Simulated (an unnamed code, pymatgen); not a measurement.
# Which functional gets the lattice constants of BiPO₄ right?

BiPO₄ (space group P2₁/m, No. 11); a = 4.702 Å, b = 7.067 Å, c = 4.881 Å and β = 96.3°, as measured (doi:10.1039/c3dt51823j). The cell and the atoms were relaxed at zero pressure with five functionals in the unnamed code.

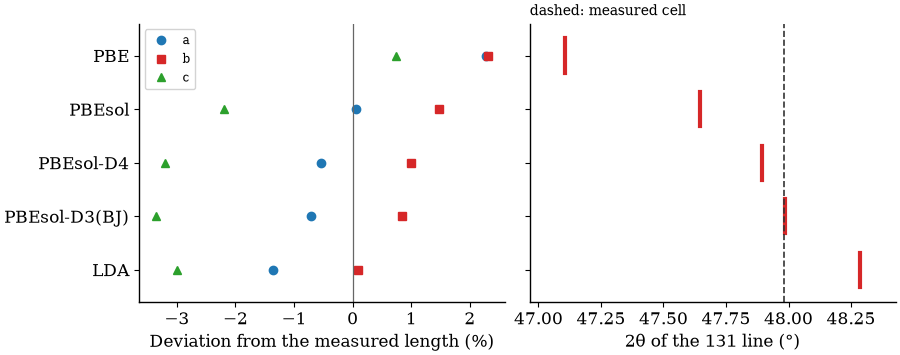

PBEsol comes closest to the measured volume (−0.6 %); LDA gives the smallest cell (−4.2 %) and PBE the largest (+5.2 %). LDA, PBEsol and PBE follow in their usual order: LDA binds most strongly, PBE least. The dispersion correction in PBEsol-D3(BJ) makes the cell's volume 2.5 % smaller than with PBEsol alone, most of all along c. In a powder pattern that matters: with Cu Kα radiation (1.5418 Å) the (131) line stands at 47.98° for the measured cell and between 47.11° and 48.29° for the computed ones. The computed cells leave out thermal expansion and zero-point motion, which usually make a real cell slightly larger; the temperature of the measurement isn't recorded.

| functional | a (Å) | b (Å) | c (Å) | volume (%) |
| --- | --- | --- | --- | --- |
| measured | 4.702 | 7.067 | 4.881 |  |
| LDA | 4.638 | 7.074 | 4.734 | −4.2 |
| PBEsol-D3(BJ) | 4.669 | 7.126 | 4.717 | −3.2 |
| PBEsol-D4 | 4.677 | 7.138 | 4.724 | −2.7 |
| PBEsol | 4.705 | 7.172 | 4.774 | −0.6 |
| PBE | 4.809 | 7.231 | 4.917 | +5.2 |

Wall times of the underlying runs (BiPO4), all on 4 threads of Arm Neoverse V2, shared host:

| program | run | level | atoms | k-mesh | cutoff | wall time |
| --- | --- | --- | --- | --- | --- | --- |
| pymatgen | X-ray powder pattern | – | – | – | – | 1.2 s |
| unnamed code | cell relaxation | PBEsol | 12 | 6×4×6 | 420 eV | 99 s |
| unnamed code | cell relaxation | PBEsol-D4 | 12 | 6×4×6 | 420 eV | 1.8 min |
| unnamed code | cell relaxation | PBEsol-D3(BJ) | 12 | 6×4×6 | 420 eV | 1.8 min |
| unnamed code | cell relaxation | LDA | 12 | 6×4×6 | 420 eV | 97 s |
| unnamed code | cell relaxation | PBE | 12 | 6×4×6 | 420 eV | 99 s |
